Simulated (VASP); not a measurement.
# Where the states of Al₂Cu lie

Al₂Cu, tetragonal, space group I4/mcm (No. 140); a = 6.009 Å and c = 4.771 Å. An r²SCAN calculation by VASP (a plane-wave cutoff of 450 eV and 13 × 13 × 13 k-points). The cell was relaxed with r²SCAN. Zero is the Fermi level.

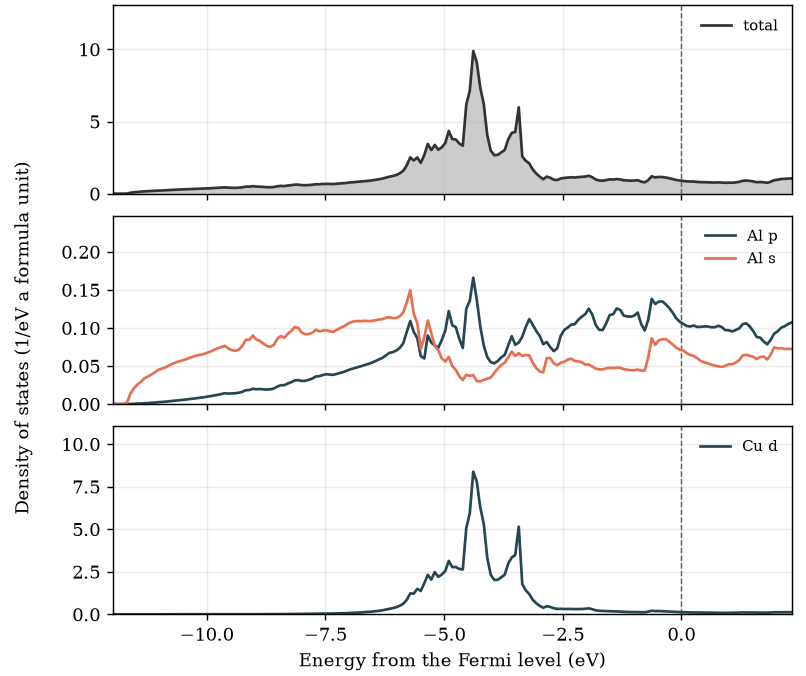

At the Fermi level there are 0.90 states per eV and formula unit. By $\gamma = \pi^2 k_B^2 N(E_F)/3$ this means an electronic heat capacity of 2.1 mJ/(mol K²) times the temperature, before electron–phonon coupling raises it. The filled states reach without a break from zero down to about −11.6 eV and hold 17 electrons a formula unit; taken together they are mostly Cu d (about 55 %). Shares are parts of the total, and like the curves by orbital they count only what lies inside spheres round the atoms.

Cost of the run (VASP, SCF and DOS, r2SCAN, Al2Cu, 6 atoms, k-mesh 13×13×13, cutoff 450 eV): 15 min of wall time on 2 MPI ranks of Intel Xeon Platinum 8259CL at 2.50GHz (Skylake/Cascade Lake), shared host.
